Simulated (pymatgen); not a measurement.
# X-ray and neutron powder patterns of VOF₃

VOF₃, monoclinic, space group C2 (No. 5); a = 13.315 Å, b = 4.732 Å, c = 4.651 Å and β = 109.7° (computed by DFT). The two patterns below are simulations from the same structure, for Co Kα₁ radiation (1.7890 Å) and neutrons of 1.1545 Å (without magnetic scattering). The axis Q = 4π sin θ/λ doesn’t depend on the wavelength, so lines of the same planes stand at the same place.

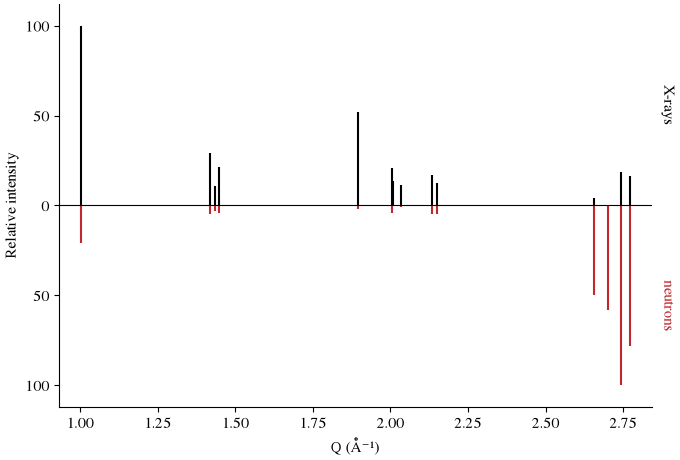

In the range that both cover, (200) (d = 6.269 Å) is the strongest line with X-rays and (311) (d = 2.289 Å) with neutrons. (311) goes from 19 % with X-rays to 100 % with neutrons. (200) goes from 100 % with X-rays to 21 % with neutrons. X-rays scatter from electrons, so V with 23 of them outweighs O with 8, and the atoms' scattering falls off towards high Q. Neutrons scatter from nuclei, without such a fall-off, and with scattering lengths that have nothing to do with the number of electrons: −0.4 fm for V, 5.7 fm for F and 5.8 fm for O. The negative sign of V means a phase opposite to that of the other nuclei. The X-ray pattern was computed with B factors of 1.7 to 2.2 Å², the neutron pattern with the atoms at rest. Both patterns are scaled to their strongest line in the range shown; lines under about 2 % are missing. The run says nothing on whether this crystal structure is the stable one.

Measured cost of the runs behind these results (pymatgen, VOF3), all on 1 thread of Intel Xeon Platinum 8488C (Sapphire Rapids), shared host:

| run | wall time |
| --- | --- |
| X-ray powder pattern | 5.2 s |
| neutron powder pattern | 4.9 s |
